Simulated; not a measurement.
## Single-point calculation, with input and output: Al$_{16}$Ga$_{16}$SiAs$_{32}$ (part 1 of 2)

System: Al$_{16}$Ga$_{16}$SiAs$_{32}$ (defect cell, 65 atoms in the cell).
Method: DFT PBE, scalar-relativistic, plane waves, PAW, spin-polarised.

The structure derives from a Materials Project entry.

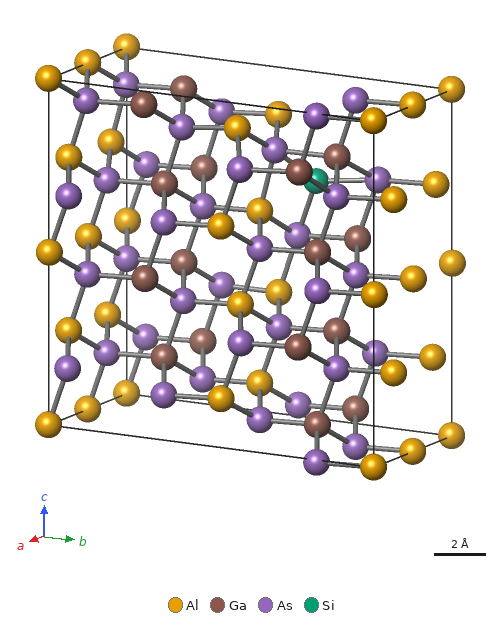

*The structure as given in the input (ball-and-stick view of the cell of the calculation, seen slightly off an axis).*

The input:
```yaml
crystal:
  lattice:
    - [-8.022645, 0.0, 1.0e-06]
    - [2.005661, 1.157969, -13.091757]
    - [1.0e-06, -13.895629, 1.0e-06]
  atoms:
    - { symbol: Al, position: [0.640530724, 0.4937803298, 0.8855068887] }
    - { symbol: Al, position: [0.1265154779, 0.4969146484, 0.8787020057] }
    - { symbol: Al, position: [0.3814829498, 0.5005563691, 0.6233185859] }
    - { symbol: Al, position: [0.2525427409, 0.0118728018, 0.7511183112] }
    - { symbol: Al, position: [0.871764824, 0.4986152765, 0.6241284772] }
    - { symbol: Al, position: [0.7514855876, 0.0018702242, 0.7512077873] }
    - { symbol: Al, position: [0.120384777, 0.4963388089, 0.3642128714] }
    - { symbol: Al, position: [-0.0004536975, 0.0016959087, 0.4994440231] }
    - { symbol: Al, position: [0.6242509304, 0.4993735634, 0.3753052963] }
    - { symbol: Al, position: [0.4998262559, 0.0018552158, 0.4997381683] }
    - { symbol: Al, position: [0.8751988282, 0.5001675101, 0.1263048133] }
    - { symbol: Al, position: [0.7496675523, 0.0010192299, 0.2506444687] }
    - { symbol: Al, position: [0.3750933713, 0.49902029, 0.1256095511] }
    - { symbol: Al, position: [0.250331942, 0.0009687219, 0.2504607774] }
    - { symbol: Al, position: [0.5013359434, 4.65376e-05, 0.0014369061] }
    - { symbol: Al, position: [0.0010507444, -0.0004022362, 0.0014672225] }
    - { symbol: Ga, position: [0.8148709565, 0.2478136317, 0.9391368479] }
    - { symbol: Ga, position: [0.3138798387, 0.2502802871, 0.9392025891] }
    - { symbol: Ga, position: [0.5650008527, 0.2516322305, 0.687857705] }
    - { symbol: Ga, position: [0.4496147158, 0.7548502999, 0.8170777367] }
    - { symbol: Ga, position: [0.0628327636, 0.2527044508, 0.6875653911] }
    - { symbol: Ga, position: [0.9322558289, 0.7544928801, 0.8170698976] }
    - { symbol: Ga, position: [0.3139719092, 0.251051958, 0.4380475143] }
    - { symbol: Ga, position: [0.1846929574, 0.7545170424, 0.5564247097] }
    - { symbol: Ga, position: [0.8121320501, 0.250948235, 0.4370561708] }
    - { symbol: Ga, position: [0.6830683069, 0.7510224765, 0.5621387525] }
    - { symbol: Ga, position: [0.0629505877, 0.2491774904, 0.1872204195] }
    - { symbol: Ga, position: [0.9373248872, 0.7520696559, 0.311515905] }
    - { symbol: Ga, position: [0.5638493295, 0.2504530248, 0.1877021694] }
    - { symbol: Ga, position: [0.4364097173, 0.7507470906, 0.3122497087] }
    - { symbol: Ga, position: [0.6886552882, 0.7516439236, 0.0654933809] }
    - { symbol: Ga, position: [0.1868962682, 0.7489124596, 0.0645333677] }
    - { symbol: As, position: [0.9539348051, 0.8129269092, 0.987802914] }
    - { symbol: As, position: [0.4533064087, 0.8128706273, 0.9879883842] }
    - { symbol: As, position: [0.7050662208, 0.8143164549, 0.7326044483] }
    - { symbol: As, position: [0.5802969716, 0.3091667469, 0.860310342] }
    - { symbol: As, position: [0.1989422774, 0.8209101972, 0.7357701468] }
    - { symbol: As, position: [0.0788650841, 0.3109341349, 0.8597084741] }
    - { symbol: As, position: [0.4532846937, 0.8147109669, 0.4833493005] }
    - { symbol: As, position: [0.3299768111, 0.3139110668, 0.6097247284] }
    - { symbol: As, position: [0.9469650124, 0.8146850818, 0.4826586957] }
    - { symbol: As, position: [0.8286543742, 0.3133355353, 0.6084771486] }
    - { symbol: As, position: [0.2035600907, 0.8139023413, 0.2347597249] }
    - { symbol: As, position: [0.0786003598, 0.3109795047, 0.3586948453] }
    - { symbol: As, position: [0.7022177676, 0.8142175078, 0.2357136909] }
    - { symbol: As, position: [0.5783736662, 0.3131045505, 0.3590451082] }
    - { symbol: As, position: [0.8295215494, 0.3130426807, 0.1097611153] }
    - { symbol: As, position: [0.3291355834, 0.3125959125, 0.1100993708] }
    - { symbol: As, position: [0.7667041261, 0.059858039, 0.9228887098] }
    - { symbol: As, position: [0.2668056099, 0.0619978867, 0.9241234273] }
    - { symbol: As, position: [0.5186327856, 0.0635747022, 0.6713987637] }
    - { symbol: As, position: [0.404585843, 0.5527162698, 0.8079146183] }
    - { symbol: As, position: [0.0140251984, 0.0646116384, 0.67087428] }
    - { symbol: As, position: [0.8944217261, 0.5631069517, 0.797537112] }
    - { symbol: As, position: [0.2651610255, 0.0629391805, 0.4220162287] }
    - { symbol: As, position: [0.1328377235, 0.5574386118, 0.5374479342] }
    - { symbol: As, position: [0.7651565476, 0.0630508084, 0.4219970742] }
    - { symbol: As, position: [0.6428693059, 0.5641612071, 0.5464985004] }
    - { symbol: As, position: [0.0152440582, 0.0615722498, 0.1723753694] }
    - { symbol: As, position: [0.8863701061, 0.5640234469, 0.2960253047] }
    - { symbol: As, position: [0.5156107461, 0.0625274461, 0.1724127288] }
    - { symbol: As, position: [0.3914394046, 0.5625450709, 0.2966230224] }
    - { symbol: As, position: [0.6414609741, 0.5638279603, 0.0518821644] }
    - { symbol: As, position: [0.1405675304, 0.5614150036, 0.0485092713] }
    - { symbol: Si, position: [0.2116549106, 0.6334679287, 0.7108365545] }
magnetization:
  spin_polarized: true
basis:
  ecutwfc: 420
  fft_grid_basis: typed
kpoints:
  mp_grid: { grid: [2, 1, 1] }
hamiltonian:
  xc: pbe
  pseudopotentials: { kind: paw }
scf:
  occupations: { method: gaussian, width: 0.05 }
  n_extra_bands: 23
output:
  forces: true
  stress: false
  eigenvalues: true
  bader: false
  write_density: false
  volumetric_format: npy
  populations: true
  band_densities:
    - { e_range: [-0.25, 0.25] }
    - { e_range: [-1.2, 0.0] }
    - { e_range: [0.0, 1.2] }
  dos:
    e_range: [-30, 8]
    de: 0.02
    method: { smearing: { sigma: 0.03, scheme: gaussian } }
    projected: { site_lists: { Al: [Al], As: [As], Ga: [Ga], Si: [Si] } }
checkpoint:
  read: start.run
  write: ck
  compress: false
  write_wavefunctions: false
  write_every: 100000
```

Machine: 8 threads of Arm Neoverse V1, 24 GiB of memory available, shared host.

Launch command:
```bash
dft run input.yaml --threads 8 --pin off --max-ram 16384MiB --backend cpu --events-out ev --progress --plain --runs-dir out
```

The program's output:
```
Warning: checkpoint.read: spin seed differs: saved 55336e211705…, current c398c5e45ed8…; the loaded state replaces the seed-built initial guess (but the starting_ns of a DFT+U solve that opens without the state's occupation matrices), so the run may converge into the producing seed's basin, or, where the symmetry group that follows from this deck's starting moments and starting_ns does not hold the saved magnetisation, lose that magnetisation at its first build. Where atoms have moved since the state was saved, this difference can also decide whether moments are moved with them. A self-consistent run of this deck without the state starts from its starting moments and, under a DFT+U term, its starting_ns
scf.n_extra_bands = 23 over 370 filled bands (N_el = 740.0): the run solves 393 bands
Engine: dft, aarch64-unknown-linux-gnu
Pseudopotentials: kind: paw
Pseudopotential: Al, paw, valence charge 3, recommended cutoff 420 eV (normal), Al.paw
Pseudopotential: Ga, paw, valence charge 13, recommended cutoff 420 eV (normal), Ga.paw
Pseudopotential: As, paw, valence charge 15, recommended cutoff 420 eV (normal), As.paw
Pseudopotential: Si, paw, valence charge 4, recommended cutoff 420 eV (normal), Si.paw
Functional definition: PBE
  parameter kappa = 0.804
  parameter beta = 0.06672455060314922
  exchange = pbe_x(kappa = kappa, mu = beta*pi^2/3)
  correlation = pbe_c(beta = beta)
Crystal: 65 atoms, lattice volume = 1459.465 Å³
Basis set: ecut = 420 eV, 28541 PW (Γ), exchange–correlation on 108×180×192 points (8 copies of the dense FFT grid, shifted against one another)
Bands: 393, of which v1, the nominal top of the filled ones, is band 370 counted from 1 (369 counted from 0)
Symmetry: 1 space group operations
Space group: P1 (ITA 1), of the structure as read, at distance tolerance 1.1e-4 Å
k-points: 2
Non-local potential: Al, projectors of the file, l = 0: 2, l = 1: 2, l = 2: 1
Non-local potential: Ga, projectors of the file, l = 0: 2, l = 1: 2, l = 2: 3, l = 3: 1
Non-local potential: As, projectors of the file, l = 0: 2, l = 1: 2, l = 2: 3, l = 3: 1
Non-local potential: Si, projectors of the file, l = 0: 2, l = 1: 2, l = 2: 2
PAW form: soft (Blöchl's): semilocal exchange-correlation on the pseudo side does not see the compensation charge
PAW one-centre angular grid: Al, 110 points (default); XC on 64 Gauss nodes
PAW one-centre angular grid: Ga, 590 points (default); XC on 64 Gauss nodes
PAW one-centre angular grid: As, 590 points (default); XC on 64 Gauss nodes
PAW one-centre angular grid: Si, 110 points (default); XC on 64 Gauss nodes
Initial density: read from a saved state, or passed on in memory by an earlier SCF of this step, an earlier step, the calling program or the single point that the run made first
Stability of the state it starts from, as read at its close in the collinear treatment: not read negative (Ritz values of 1 − χ₀K, real part plus size of imaginary part, from 0.89 to 0.98, by its mixing steps under no symmetry); its run was given moments
Initial wavefunctions: pseudopotential atomic-orbital guess
Functional: x = pbe(κ = 0.804, μ = 0.2195149727645171), c = pbe(β = 0.06672455060314922)
iter 1 solved again at ethr=9.05e-8 eV; its pass at ethr=3.10e-3 eV (dr2=6.70e-4 eV) is discarded
SCF iter   1: F=—  HF=-225181.311095 eV  |F-HF|=—  |Δ(HF+E_count)|=         —  Δρ=3.90e-7 (↑3.18e-7 ↓3.90e-7)  dr2=1.10e-8  dr2_m=6.27e-10  M=-0.000 μB ∫|m|=0.000 μB  β_m=0.30  ethr=9.05e-8  ⟨swp⟩=3.5  Hψ=10394  notcnv=0
eigensolver tolerance schedule: the retry pair's looser diagonalisation over-reported the residual by 61063.96 of it (diagonalisation noise at an unbounded share of the residual, at the tolerance the schedule requests for it); recorded, not acted on — ethr = c·dr2/N_el stays at c = 1.0e-1
preconditioner: auto → Resta (q_TF=auto, 2.436 Å⁻¹)  ε∞=4.3  [insulator: Δε(μ)=0.278 eV  Ē_g=10.907 eV  σ=0.050 eV  W_gap=1.00  n_scr=360 (ndim 8)  ℏωp=19.9 eV  f_vac=0.029  D(μ)=0.01/eV (n_scr^D=0)  ε∞_Penn≈4.3]
spin=Collinear: Resta preconditioning applied to the charge; magnetization (m = ρ↑ − ρ↓) channel mixes plain (no charge-response kernel on spin).
SCF iter   2: F=—  HF=-225181.311343 eV  |F-HF|=—  |Δ(HF+E_count)|=   2.48e-4  Δρ=2.85e-7 (↑2.64e-7 ↓2.85e-7)  dr2=4.14e-9  dr2_m=3.77e-10  M=-0.000 μB ∫|m|=0.000 μB  β_m=0.43  ethr=1.48e-12  ⟨swp⟩=6.0  Hψ=5758  notcnv=0
SCF iter   3: F=-225181.311343 eV  HF=-225181.311343 eV  |F-HF|=2.18e-9  |Δ(HF+E_count)|=   2.33e-9  Δρ=1.85e-7 (↑1.81e-7 ↓1.85e-7)  dr2=1.94e-9  dr2_m=1.57e-10  M=-0.000 μB ∫|m|=0.000 μB  ethr=1.00e-12  ⟨swp⟩=1.8  Hψ=3692  notcnv=0
SCF 1 converged in 3 iterations: F = -225181.311343 eV  dr2 = 1.94e-9
  greatest PAW one-centre occupation: 0.999 electrons in one spin orbital (limit 2), on the As atom at site 51 (counted from 0), in its partial waves of l = 2
NSCF: frozen V_eff on 2 k-points
SCF converged after 3 iterations
Magnetization: -0.0000 μB (370.0000 up, 370.0000 down)
Absolute magnetization: 0.0000 μB (∫|ρ↑−ρ↓|, with the PAW one-centre terms)
Spin contamination: 0.0000 ħ² per cell (⟨S²⟩ above its minimum at these occupations)
Per-site moments (μB) at R_I (Å): [(5.314910996674106e-7, 0.99642727390447), (3.0363557179354373e-7, 1.0045668601877473), (3.328586909058234e-7, 0.9997682615488345), (4.737759277427345e-7, 1.0048763623462065), (-3.387010132266612e-8, 1.0006324871522714), (-8.229837592961326e-9, 1.0063348844958546), (2.4941244582352845e-7, 1.0011506828724088), (-3.072879069294168e-9, 1.008329261767766), (-5.140974279057524e-10, 1.005929274545915), (-8.561977401143238e-9, 1.0090930075984803), (7.525858443408623e-8, 1.0035685745556289), (-4.8968295478998465e-9, 1.008804245518262), (3.8640668210336194e-9, 1.0067591137876384), (-6.848552672230135e-11, 1.009942769399638), (1.2102373698186067e-8, 1.0083215877051972), (-1.7081162217688166e-9, 1.0072713396249633), (-9.162833142287889e-9, 1.0102698729205593), (5.016880397544919e-8, 1.0076613452078784), (5.179001140751234e-8, 1.0099914089035313), (-3.52918186536776e-7, 0.9998942611292743), (6.301017558736949e-9, 1.00915817447756), (2.150100502383132e-7, 1.0019971903755673), (-1.201153679229495e-8, 1.011677809689927), (1.93824597174521e-7, 1.004600984896881), (4.248769992557496e-8, 1.0102944012028179), (-8.914511952768651e-8, 1.005896000000956), (6.04768715527101e-8, 1.0100939974167447), (-6.679290816713682e-8, 1.0080272933722367), (-7.21182067432862e-9, 1.010533304414594), (3.791626823230619e-8, 1.0091404729830222), (7.287851418608042e-10, 1.0043821062841483), (-7.107286272257581e-8, 1.0077750986070662), (3.0385936215352736e-9, 1.0019971903755673), (3.6234744562922526e-7, 1.0028158605508224), (3.73807450839156e-7, 0.9998942611292743), (9.649762947423825e-8, 0.9996496155114492), (-8.07056126563532e-7, 1.030203115171648), (-3.5568632102679466e-8, 1.0045668601877473), (-2.5118756028838515e-9, 1.0050142543161942), (-1.4639044631481405e-9, 1.0081399916328815), (7.105892290825798e-8, 1.004600984896881), (-4.944223979006875e-9, 1.0006324871522714), (-1.260766117969418e-8, 1.0077750986070662), (3.9213021531986334e-8, 1.0027348338014808), (3.922388843850238e-8, 1.0043821062841483), (-2.313154810488791e-8, 1.005929274545915), (-3.270344709056173e-8, 1.0102698729205593), (1.9735500484894468e-8, 1.0067591137876384), (3.3323814946981644e-9, 1.0063348844958546), (-4.141304894025676e-9, 1.0048763623462065), (-4.641111448221652e-8, 1.0059128210974537), (-3.1837315811621565e-7, 1.0065511357642352), (2.3025712897796963e-8, 1.0051462129405768), (3.110187427302434e-7, 1.0206749025482635), (-1.1353943176086009e-8, 1.0090930075984803), (9.090266297634233e-7, 1.0187494530690546), (-1.4283019528559803e-8, 1.008329261767766), (5.918328822685049e-9, 0.9997682615488345), (6.813593665841451e-9, 1.0072713396249633), (7.204940854996754e-8, 1.0011506828724088), (-5.59923788719112e-10, 1.0083215877051972), (2.629861899241219e-8, 1.0063775851768555), (8.907291203535947e-8, 0.99642727390447), (-3.87619907511556e-8, 1.0048457504586403), (-4.8661674139241e-6, 1.0206091014669094)]
Free energy (F): -225181.311343 eV
Harris-Foulkes:  -225181.311343 eV  (|F-HF|=2.18e-9)
Internal energy: -225181.311330 eV  (E = F + TS)
E sigma→0 (E₀):  -225181.311337 eV
Entropy (-TS):   -0.000013 eV (-0.000 meV/atom)
Fermi energy:    8.337631 eV
--- Per-component energies (eV) ---
  E_band       = -9305.090023
  E_kinetic    = 5586.641694
  E_local      = -102004.728841  (includes V_loc(G=0)·N_el)
  E_nonlocal   = -14466.521435
  E_hartree    = 52395.011649
  E_xc         = -4340.745585
  E_vxc        = -3986.802596  (∫ρ·V_xc dr)
  E_paw        = -98544.009470  (= ΣΔE_a)
  E_vpaw       = 776.302398  (= ΣTr[D̂ρ^β])
  E_aug_tail   = -0.001890  (compensation charges beyond the density's cutoff)
  E_ewald      = -63806.957452
  E_smearing   = -0.000013  (= −TS)
  E_closure    = -0.000000  (closes the sum)
  Σ components = -225181.311343   (vs F -225181.311343, Δ=0.00e0)
--- Forces (eV/Å), atoms counted from 1 ---
  atom   1  Al     0.00463004     0.01395675    -0.00815761
  atom   2  Al     0.00371972     0.01021846    -0.01185515
  atom   3  Al    -0.00386283    -0.00493474    -0.00475391
  atom   4  Al    -0.00242383    -0.00075939     0.00671293
  atom   5  Al    -0.00350932    -0.00545980    -0.00631074
  atom   6  Al    -0.00131939    -0.00332209     0.00506499
  atom   7  Al    -0.00614263    -0.00255757    -0.00234538
  atom   8  Al    -0.00088057     0.00087308     0.00116616
  atom   9  Al     0.00354453    -0.00049074    -0.00658226
  atom  10  Al     0.00079895     0.00241309    -0.00040030
  atom  11  Al    -0.00469005    -0.00171062    -0.00136230
  atom  12  Al     0.00095476    -0.00296040     0.00155518
  atom  13  Al     0.00251330    -0.00194933    -0.00268480
  atom  14  Al    -0.00188331     0.00020409     0.00002337
  atom  15  Al    -0.00146104    -0.00115257     0.00242018
  atom  16  Al     0.00110856     0.00204388     0.00382714
  atom  17  Ga     0.00678901     0.00299411    -0.00255790
  atom  18  Ga    -0.00173652    -0.00064391     0.00574672
  atom  19  Ga     0.00267795     0.00319909     0.00015187
  atom  20  Ga    -0.00346099    -0.00352653     0.00400159
  atom  21  Ga    -0.00251630    -0.00241637    -0.00712133
  atom  22  Ga    -0.00774512     0.00834166     0.02394917
  atom  23  Ga     0.00218278    -0.00003014    -0.00468914
  atom  24  Ga     0.00728866     0.00026710    -0.00035259
  atom  25  Ga    -0.00274329     0.00259446    -0.00453494
  atom  26  Ga     0.00174476    -0.01078025     0.00702050
  atom  27  Ga    -0.00156551     0.00178533    -0.00227158
  atom  28  Ga     0.00032385     0.00058296     0.00313421
  atom  29  Ga     0.00038741     0.00347024    -0.00132550
  atom  30  Ga     0.00071833     0.00001639     0.01113810
  atom  31  Ga    -0.00379692     0.00346505    -0.00117516
  atom  32  Ga     0.00101737     0.00642328     0.00396402
  atom  33  As     0.00194887     0.00010613     0.00140351
  atom  34  As    -0.00130470     0.00132783    -0.00029627
  atom  35  As    -0.00369784    -0.00697254     0.00333869
  atom  36  As     0.00195319    -0.00081494     0.00200077
  atom  37  As     0.00861888    -0.00036102     0.02322480
  atom  38  As    -0.00522368    -0.00199728     0.00115885
  atom  39  As     0.00037835     0.00184872     0.00612208
  atom  40  As    -0.00888038     0.00012294     0.00166395
  atom  41  As    -0.00237536    -0.00843419     0.00099418
  atom  42  As     0.00618649     0.00354854    -0.00471583
  atom  43  As    -0.00067374    -0.00204514    -0.00283445
  atom  44  As     0.00213874     0.00149878    -0.00072640
  atom  45  As    -0.00056311     0.00164684    -0.00173030
  atom  46  As    -0.00044271    -0.00631602    -0.00375182
  atom  47  As    -0.00099448    -0.00097200    -0.00046025
  atom  48  As    -0.00012642    -0.00080821    -0.00135812
  atom  49  As     0.00246450     0.00109826    -0.00282795
  atom  50  As    -0.00182036     0.00213046    -0.00441452
```

The run behind this (65 atoms in its input, 3 SCF iterations) took 3.8 min of wall time on 8 threads of Arm Neoverse V1. The machine was shared, and the program was a development build.
